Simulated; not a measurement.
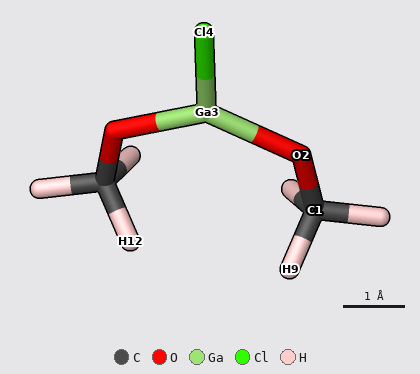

Figure 1. The starting structure (stick view, seen at a tilt; atoms are numbered from 1 in the order of the input). Sticks mark near contacts. Bond lengths as drawn: Cl–Ga 2.11 Å, C–H 1.09 to 1.10 Å, C–O 1.41 Å and Ga–O 1.77 Å.

# Run report: C2H6ClGaO2, molecular dynamics

The run: molecular dynamics of C2H6ClGaO2. Method and program: RKS revPBE/6-31G*.

The geometry comes from this level: PBE0-D4/def2-TZVP. Figures and captions count atoms from 1; the log counts them from 0 in places.

### Input
```yaml
crystal:
  periodic: [false, false, false]
  atoms:
    - {symbol: C, position_ang: [-1.191841, -1.438213, -0.161955]}
    - {symbol: O, position_ang: [-1.542331, -0.430526, 0.757193]}
    - {symbol: Ga, position_ang: [-0.590296, 1.022690, 1.089333]}
    - {symbol: Cl, position_ang: [-1.373167, 2.370525, 2.515540]}
    - {symbol: O, position_ang: [0.953178, 1.457281, 0.342819]}
    - {symbol: C, position_ang: [1.636012, 0.686442, -0.617747]}
    - {symbol: H, position_ang: [-0.171136, -1.809884, -0.016478]}
    - {symbol: H, position_ang: [-1.877174, -2.277836, -0.018616]}
    - {symbol: H, position_ang: [-1.288351, -1.098563, -1.199631]}
    - {symbol: H, position_ang: [2.071484, -0.219993, -0.181657]}
    - {symbol: H, position_ang: [2.453303, 1.292857, -1.017114]}
    - {symbol: H, position_ang: [0.997216, 0.390022, -1.457487]}
basis:
  gaussian: {orbitals: "6-31G*"}
hamiltonian: {xc: {name: revPBE}}
md: {timestep: 1 fs, n_steps: 30, ensemble: nvt_langevin, temperature: 1500, initial_velocities: maxwell_boltzmann, friction: 0.01, seed: 976}
```

Run on 4 threads of Arm Neoverse V1, 23 GiB of memory available, shared host.

Command:
```bash
dft run in.yaml --threads 4 --pin off --events-out ev --progress --plain --max-ram 11315MiB
```

### The program's output
```
Functional definition: revPBE
  name "revPBE"
  cite "Zhang & Yang, Phys. Rev. Lett. 80, 890 (1998) doi:10.1103/PhysRevLett.80.890"
  cite "Perdew, Burke & Ernzerhof, Phys. Rev. Lett. 77, 3865 (1996) doi:10.1103/PhysRevLett.77.3865"
  parameter kappa = 1.245
  parameter beta = 0.06672455060314922
  exchange = pbe_x(kappa = kappa, mu = beta*pi^2/3)
  correlation = pbe_c(beta = beta)
1491 factors; their error is unknown
mean field evaluation 1: about -71139.7531 eV, gradient 8.1e1 eV
mean field evaluation 2: about -71080.3022 eV, gradient 1.9e2 eV
mean field evaluation 4: about -71152.1910 eV, gradient 1.2e1 eV
mean field evaluation 8: about -71152.4964 eV, gradient 2.7e-1 eV
mean field evaluation 16: about -71152.4303 eV, gradient 7.6e-4 eV
mean field -71152.43032179 eV, -2614.8035854764 hartree, gradient 7.4e-5 eV, S^2 0.000000; 0 other end points of the search recorded, 0 dependent functions left out
the calculation of the forces begins
reference -71152.43037790 eV, -2614.8035875383 hartree; 41, 41 occupied and 85, 85 virtual orbitals, 1491 factors
md step     0: t =     0.00 fs  T =  1375.0 K  F+E_penalty+E_count = -71152.43032179 eV  E_kin = 2.132790 eV  (28 SCF iters)
these checks for a lower state are left out or cut short: starts, cluster_reference, orbital_swaps, neighbouring_geometries, increment
1491 factors; their error is unknown
mean field -71152.25315611 eV, -2614.7970747575 hartree, gradient 1.1e-5 eV, S^2 0.000000; 0 other end points of the search recorded, 0 dependent functions left out
the calculation of the forces begins
reference -71152.25321223 eV, -2614.7970768200 hartree; 41, 41 occupied and 85, 85 virtual orbitals, 1491 factors
md step     1: t =     1.00 fs  T =  1356.3 K  F+E_penalty+E_count = -71152.25315611 eV  E_kin = 2.103779 eV  (31 SCF iters)
[... from here on the SCF iterations and repeated set-up lines of each step are left out, up to the last step ...]
md step     2: t =     2.00 fs  T =  1112.9 K  F+E_penalty+E_count = -71151.96242242 eV  E_kin = 1.726300 eV  (31 SCF iters)
md step     3: t =     3.00 fs  T =  1175.1 K  F+E_penalty+E_count = -71151.97556169 eV  E_kin = 1.822739 eV  (31 SCF iters)
md step     4: t =     4.00 fs  T =  1239.7 K  F+E_penalty+E_count = -71152.00037885 eV  E_kin = 1.922992 eV  (32 SCF iters)
md step     5: t =     5.00 fs  T =  1125.6 K  F+E_penalty+E_count = -71151.80753789 eV  E_kin = 1.745864 eV  (32 SCF iters)
md step     6: t =     6.00 fs  T =   950.0 K  F+E_penalty+E_count = -71151.52080517 eV  E_kin = 1.473572 eV  (32 SCF iters)
md step     7: t =     7.00 fs  T =   800.5 K  F+E_penalty+E_count = -71151.34187208 eV  E_kin = 1.241684 eV  (33 SCF iters)
md step     8: t =     8.00 fs  T =   833.7 K  F+E_penalty+E_count = -71151.35096305 eV  E_kin = 1.293104 eV  (32 SCF iters)
md step     9: t =     9.00 fs  T =  1027.5 K  F+E_penalty+E_count = -71151.52460718 eV  E_kin = 1.593701 eV  (33 SCF iters)
md step    10: t =    10.00 fs  T =  1177.9 K  F+E_penalty+E_count = -71151.77603546 eV  E_kin = 1.827005 eV  (31 SCF iters)
md step    11: t =    11.00 fs  T =  1390.3 K  F+E_penalty+E_count = -71151.93088641 eV  E_kin = 2.156501 eV  (32 SCF iters)
md step    12: t =    12.00 fs  T =  1310.2 K  F+E_penalty+E_count = -71151.80364480 eV  E_kin = 2.032321 eV  (32 SCF iters)
md step    13: t =    13.00 fs  T =  1153.4 K  F+E_penalty+E_count = -71151.53336579 eV  E_kin = 1.789025 eV  (33 SCF iters)
md step    14: t =    14.00 fs  T =  1208.8 K  F+E_penalty+E_count = -71151.54304146 eV  E_kin = 1.875005 eV  (33 SCF iters)
md step    15: t =    15.00 fs  T =  1362.1 K  F+E_penalty+E_count = -71151.70040795 eV  E_kin = 2.112752 eV  (33 SCF iters)
md step    16: t =    16.00 fs  T =  1378.6 K  F+E_penalty+E_count = -71151.70098257 eV  E_kin = 2.138331 eV  (33 SCF iters)
md step    17: t =    17.00 fs  T =  1403.0 K  F+E_penalty+E_count = -71151.52240240 eV  E_kin = 2.176183 eV  (32 SCF iters)
md step    18: t =    18.00 fs  T =  1344.1 K  F+E_penalty+E_count = -71151.29526913 eV  E_kin = 2.084786 eV  (32 SCF iters)
md step    19: t =    19.00 fs  T =  1211.1 K  F+E_penalty+E_count = -71151.13004075 eV  E_kin = 1.878591 eV  (32 SCF iters)
md step    20: t =    20.00 fs  T =  1171.4 K  F+E_penalty+E_count = -71151.11493082 eV  E_kin = 1.817008 eV  (32 SCF iters)
md step    21: t =    21.00 fs  T =  1236.3 K  F+E_penalty+E_count = -71151.28440437 eV  E_kin = 1.917632 eV  (32 SCF iters)
md step    22: t =    22.00 fs  T =  1346.9 K  F+E_penalty+E_count = -71151.55088418 eV  E_kin = 2.089252 eV  (31 SCF iters)
md step    23: t =    23.00 fs  T =  1614.0 K  F+E_penalty+E_count = -71151.74220601 eV  E_kin = 2.503583 eV  (32 SCF iters)
md step    24: t =    24.00 fs  T =  1480.8 K  F+E_penalty+E_count = -71151.67764516 eV  E_kin = 2.296964 eV  (32 SCF iters)
md step    25: t =    25.00 fs  T =  1301.9 K  F+E_penalty+E_count = -71151.35352588 eV  E_kin = 2.019468 eV  (32 SCF iters)
md step    26: t =    26.00 fs  T =  1105.9 K  F+E_penalty+E_count = -71151.12926373 eV  E_kin = 1.715312 eV  (32 SCF iters)
md step    27: t =    27.00 fs  T =  1258.9 K  F+E_penalty+E_count = -71151.23718620 eV  E_kin = 1.952773 eV  (33 SCF iters)
md step    28: t =    28.00 fs  T =  1283.7 K  F+E_penalty+E_count = -71151.27340327 eV  E_kin = 1.991245 eV  (33 SCF iters)
md step    29: t =    29.00 fs  T =  1126.2 K  F+E_penalty+E_count = -71151.15980527 eV  E_kin = 1.746873 eV  (33 SCF iters)
these checks for a lower state are left out or cut short: starts, cluster_reference, orbital_swaps, neighbouring_geometries, increment
1491 factors; their error is unknown
mean field -71151.08094355 eV, -2614.7539967407 hartree, gradient 2.0e-5 eV, S^2 0.000000; 0 other end points of the search recorded, 0 dependent functions left out
the calculation of the forces begins
reference -71151.08100044 eV, -2614.7539988314 hartree; 41, 41 occupied and 85, 85 virtual orbitals, 1491 factors
1491 factors; their error is unknown
mean field evaluation 256: about -71151.0119 eV, gradient 8.1e0 eV
mean field -71151.08094355 eV, -2614.7539967407 hartree, gradient 2.1e-5 eV, S^2 0.000000; 1 other end points of the search recorded, 0 dependent functions left out
the calculation of the forces begins
reference -71151.08100044 eV, -2614.7539988314 hartree; 41, 41 occupied and 85, 85 virtual orbitals, 1491 factors
md step    30: t =    30.00 fs  T =  1105.9 K  F+E_penalty+E_count = -71151.08094355 eV  E_kin = 1.715392 eV  (33 SCF iters)
```

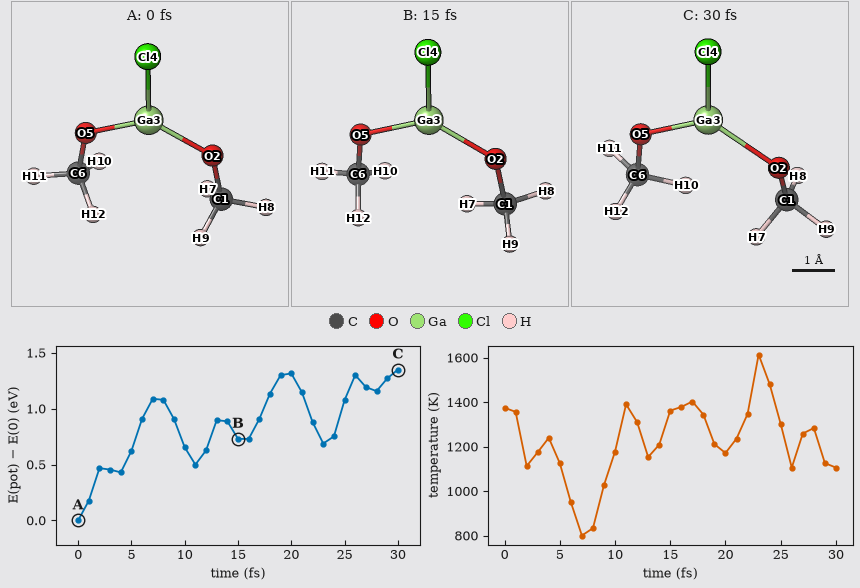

Figure 2. Frames of the molecular dynamics (ball-and-stick, seen at a tilt) above the curves, on which the letters mark them. The trajectory kept here has 31 frames over 30 fs. The temperature starts at 1375 K, ranges from 801 to 1614 K and averages 1296 K over the second half. The potential energy ends 1.349 eV above its first value. After an unweighted best fit of the last frame on the first, the root-mean-square displacement is 0.88 Å, and H9 has moved furthest (1.51 Å).

```
Total energy: -71151.08100044 eV, -2614.7539988314 hartree
Atom 0 at    -1.167288    -1.616772    -0.165310 Å, force     0.600859    -4.446499    -2.448689 eV/Å
Atom 1 at    -1.715616    -0.529557     0.418098 Å, force     0.845065     3.306977     1.228972 eV/Å
Atom 2 at    -0.501721     0.994648     1.074953 Å, force    -0.896501    -0.597211    -0.600753 eV/Å
Atom 3 at    -1.394585     2.490365     2.501525 Å, force     0.376382    -0.788112    -0.664972 eV/Å
Atom 4 at     1.172912     1.412749     0.409724 Å, force    -0.653154    -0.504229    -0.325498 eV/Å
Atom 5 at     1.930822     0.409268    -0.431982 Å, force    -1.928461    -0.532693     2.590754 eV/Å
Atom 6 at    -0.519897    -1.587831    -1.179369 Å, force    -0.691205     0.806078     1.765547 eV/Å
Atom 7 at    -0.591856    -2.334173     0.555005 Å, force    -0.616568     0.905256    -0.828231 eV/Å
Atom 8 at    -2.043842    -2.293437    -0.623238 Å, force     1.076065     1.074130     1.126995 eV/Å
Atom 9 at     1.278244    -0.618051    -0.358020 Å, force     2.489366     1.896485    -0.306679 eV/Å
Atom 10 at     2.934104     0.554865     0.066739 Å, force    -0.512246    -1.318427    -0.663974 eV/Å
Atom 11 at     1.973608     0.761781    -1.448493 Å, force    -0.089604     0.198244    -0.873472 eV/Å
Dipole moment:     0.471740    -0.429637    -0.352900 e Å
```

### Trajectory as extended XYZ (Å, eV, eV/Å), 8 of the 31 frames kept, from step=0 to step=30
```
12
Properties=species:S:1:pos:R:3:forces:R:3 step=0 time_fs=0.0 energy=-71152.43032 temperature=1375.0
C    -1.1918   -1.4382   -0.1620    0.1810  -0.1911  -0.2596
O    -1.5423   -0.4305    0.7572   -0.8472  -0.1944   0.4551
Ga   -0.5903    1.0227    1.0893   -0.0164   0.0284   0.0306
Cl   -1.3732    2.3705    2.5155   -0.2467   0.4249   0.4495
O     0.9532    1.4573    0.3428    0.4780   0.8293   0.2147
C     1.6360    0.6864   -0.6177    0.0891  -0.2735  -0.2317
H    -0.1711   -1.8099   -0.0165    0.3596  -0.1875   0.0312
H    -1.8772   -2.2778   -0.0186   -0.2627  -0.3060   0.0656
H    -1.2884   -1.0986   -1.1996   -0.0484   0.0849  -0.4074
H     2.0715   -0.2200   -0.1817    0.2011  -0.3422   0.1348
H     2.4533    1.2929   -1.0171    0.3010   0.2385  -0.1399
H     0.9972    0.3900   -1.4575   -0.1882  -0.1113  -0.3429
12
Properties=species:S:1:pos:R:3:forces:R:3 step=4 time_fs=4.0 energy=-71152.00038 temperature=1239.7
C    -1.1972   -1.4856   -0.2229    1.1325  -0.4109   2.2718
O    -1.5781   -0.4054    0.7590   -0.9051  -2.3190  -1.3120
Ga   -0.5916    1.0143    1.0990    1.0992   0.7911  -0.3357
Cl   -1.3913    2.4001    2.5254   -0.0438   0.1220   0.1354
O     1.0173    1.4615    0.3283   -1.6407   1.3061   1.1486
C     1.6870    0.6419   -0.5954   -1.0899  -0.1670  -0.2657
H    -0.1052   -1.6837   -0.0564   -0.3834   0.0682  -0.4337
H    -1.6565   -2.5157    0.0448   -0.1133   1.7294  -0.3126
H    -1.3459   -1.1894   -1.2605   -0.4323   0.0761  -0.2921
H     1.8891   -0.2549   -0.0132    1.1232  -0.8050  -0.5297
H     2.5416    1.2787   -0.8662    0.4418  -0.6960  -0.4858
H     1.0323    0.3595   -1.4849    0.8118   0.3052   0.4115
12
Properties=species:S:1:pos:R:3:forces:R:3 step=9 time_fs=9.0 energy=-71151.52461 temperature=1027.5
C    -1.2082   -1.5714   -0.2504    2.6492   3.1869   0.2831
O    -1.6142   -0.4003    0.7355   -0.5972  -2.6041  -1.5760
Ga   -0.5877    1.0058    1.1025    1.1153   0.8608  -0.3746
Cl   -1.4126    2.4353    2.5424    0.2139  -0.2955  -0.2881
O     1.0787    1.4664    0.3384   -1.6579   0.5347   0.5892
C     1.7341    0.6058   -0.5625    1.3861  -2.0364   1.7702
H    -0.0562   -1.5196   -0.2041   -1.3473  -0.4653  -0.3486
H    -1.4688   -2.5502    0.1472   -0.8308  -0.0352   0.1170
H    -1.4707   -1.3281   -1.3464   -0.2977  -0.4467   1.5957
H     1.9022   -0.4720    0.0786    0.2332   2.2589  -2.1142
H     2.7227    1.1417   -0.7855   -0.7845  -1.0127   0.1379
H     1.2211    0.3850   -1.5246   -0.0823   0.0546   0.2083
12
Properties=species:S:1:pos:R:3:forces:R:3 step=13 time_fs=13.0 energy=-71151.53337 temperature=1153.4
C    -1.1871   -1.6072   -0.2633    0.0400   2.3850   3.4379
O    -1.6443   -0.4205    0.6844    0.1774  -1.5133  -1.0800
Ga   -0.5708    0.9994    1.0967    0.4357   0.3395  -0.2448
Cl   -1.4263    2.4555    2.5593    0.3913  -0.6012  -0.6068
O     1.1070    1.4614    0.3511   -0.8506  -0.3355   0.4560
C     1.7752    0.5458   -0.5191   -0.5813   4.2430  -2.5087
H    -0.1595   -1.4005   -0.3983    1.6829  -0.5348  -0.1272
H    -1.4042   -2.5483    0.2527   -0.0724  -0.0032  -0.0267
H    -1.6149   -1.4837   -1.2012   -1.6400   0.1229  -1.9356
H     1.9641   -0.3506   -0.1630    0.1980  -5.2705   2.3778
H     2.8014    0.8537   -0.7067    0.5747   1.1145   0.0226
H     1.3485    0.4595   -1.5437   -0.3556   0.0536   0.2353
12
Properties=species:S:1:pos:R:3:forces:R:3 step=17 time_fs=17.0 energy=-71151.52240 temperature=1403.0
C    -1.1586   -1.6139   -0.2513   -1.9795   1.2034   0.1674
O    -1.6742   -0.4537    0.6082    1.1052  -0.1730  -0.2711
Ga   -0.5493    0.9934    1.0897   -0.5107  -0.2782  -0.1655
Cl   -1.4328    2.4697    2.5648    0.5098  -0.8082  -0.8108
O     1.1172    1.4532    0.3662    0.2046  -1.1968   0.0186
C     1.8164    0.5145   -0.5062    0.6388  -2.1922   0.8113
H    -0.1227   -1.3157   -0.5769   -0.7687  -1.1506   0.0966
H    -1.3298   -2.5754    0.3762    0.8397   1.2836  -0.9347
H    -1.9186   -1.6592   -1.1627    1.5706   0.0249   1.4298
H     1.9614   -0.6626   -0.2113   -1.3043   2.1558  -0.1214
H     2.9023    0.6657   -0.5953    0.1839   1.2890   0.3946
H     1.4422    0.5830   -1.5201   -0.4893  -0.1579  -0.6148
12
Properties=species:S:1:pos:R:3:forces:R:3 step=21 time_fs=21.0 energy=-71151.28440 temperature=1236.3
C    -1.1479   -1.6152   -0.2276   -1.8008   2.0037  -1.8005
O    -1.6895   -0.4946    0.5233    1.4163   1.6036   0.9507
Ga   -0.5309    0.9894    1.0817   -0.9621  -0.6624  -0.1904
Cl   -1.4295    2.4774    2.5538    0.5153  -0.8733  -0.8629
O     1.1347    1.4442    0.3835    0.3437  -1.6201  -0.1719
C     1.8545    0.4685   -0.4872    0.8945  -1.6052   0.5380
H    -0.1712   -1.3375   -0.7231   -0.9820  -0.7907   0.0623
H    -1.1335   -2.4814    0.3712    0.7688  -1.4613   1.3062
H    -2.0454   -1.8396   -0.9340    1.6596   0.2686   0.1144
H     1.7814   -0.8100   -0.2426   -0.2740   3.5105  -0.5074
H     3.0120    0.6177   -0.4231   -1.7572   0.2499   0.1844
H     1.5394    0.7125   -1.5333    0.1780  -0.6234   0.3772
12
Properties=species:S:1:pos:R:3:forces:R:3 step=26 time_fs=26.0 energy=-71151.12926 temperature=1105.9
C    -1.1692   -1.5941   -0.2011    0.8974  -3.9552   1.2737
O    -1.7055   -0.5341    0.4509    1.0261   3.8487   1.7392
Ga   -0.5138    0.9918    1.0793   -0.7890  -0.6230  -0.4036
Cl   -1.4147    2.4849    2.5259    0.4223  -0.8300  -0.7606
O     1.1627    1.4303    0.3954   -0.7206  -1.3209   0.1759
C     1.9102    0.4021   -0.4505   -0.1691   7.7518  -0.9966
H    -0.3642   -1.4985   -0.9375    0.2276   0.5807  -0.3318
H    -0.7993   -2.5010    0.5351   -0.4109   1.7401  -1.0991
H    -2.0226   -2.0576   -0.6793   -0.5215  -0.5042  -0.8412
H     1.5290   -0.4946   -0.4122   -1.6324  -5.5526   0.8528
H     2.9111    0.6421   -0.1539    1.1108  -0.7500   0.0629
H     1.7122    0.7878   -1.4891    0.5593  -0.3855   0.3283
12
Properties=species:S:1:pos:R:3:forces:R:3 step=30 time_fs=30.0 energy=-71151.08094 temperature=1105.9
C    -1.1673   -1.6168   -0.1653    0.6009  -4.4465  -2.4487
O    -1.7156   -0.5296    0.4181    0.8451   3.3070   1.2290
Ga   -0.5017    0.9946    1.0750   -0.8965  -0.5972  -0.6008
Cl   -1.3946    2.4904    2.5015    0.3764  -0.7881  -0.6650
O     1.1729    1.4127    0.4097   -0.6532  -0.5042  -0.3255
C     1.9308    0.4093   -0.4320   -1.9285  -0.5327   2.5908
H    -0.5199   -1.5878   -1.1794   -0.6912   0.8061   1.7655
H    -0.5919   -2.3342    0.5550   -0.6166   0.9053  -0.8282
H    -2.0438   -2.2934   -0.6232    1.0761   1.0741   1.1270
H     1.2782   -0.6181   -0.3580    2.4894   1.8965  -0.3067
H     2.9341    0.5549    0.0667   -0.5122  -1.3184  -0.6640
H     1.9736    0.7618   -1.4485   -0.0896   0.1982  -0.8735
```

### Results in brief

```tsv
quantity	value
outcome	finished
mean temperature over the second half	1296 K
trajectory	30 steps, 30 fs
ensemble	nvt_langevin
temperature in the input	1500 K
time step	1 fs
potential energy (last step)	−71151.0810 eV
SCF solution under orbital rotations (last step)	stable
largest force (length of the vector) (last step)	5.112 eV/Å
dipole moment (last step)	3.50 D
wall time	57 s (CPU time 3.6 min)
peak memory	0.2 GiB
```

So short a trajectory is not equilibrated. The logged temperature at the start can lie below the typed one, since it is counted over all degrees of freedom.
